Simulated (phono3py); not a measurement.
# CaO: how well the lattice conducts heat

Lime (CaO) in the cubic space group Fm3̄m, with a = 4.795 Å. r²SCAN force constants from the unnamed code, conductivity by phono3py; third-order terms from a 3 × 3 × 3 supercell, between atoms up to 4.3 Å apart, 23 × 23 × 23 phonon wavevectors.

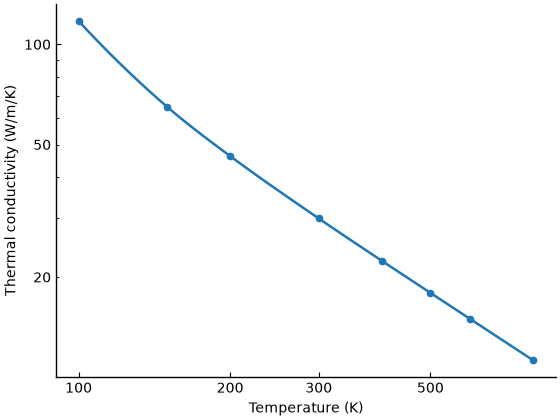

At 300 K the lattice conducts 30 W/m/K. From 300 K up the conductivity falls as T to the power −1.00, close to the 1/T that scattering between three phonons gives. Three-phonon scattering and scattering by natural isotopes are included in the relaxation-time approximation, which counts normal processes as resistive and so tends to lie low. Four-phonon processes, which would lower the values, aren't included, nor are surfaces and defects, which limit real samples at low temperature.

Values given without a source come from calculations.

Measured cost: 77 s on 8 threads of Arm Neoverse V2, shared host (phono3py, three-phonon scattering from given force constants, r2SCAN, CaO, 2 atoms in the unit cell, supercell 6×6×6, third-order supercell 3×3×3, dense mesh 23×23×23). The earlier runs whose files it reads are not counted.
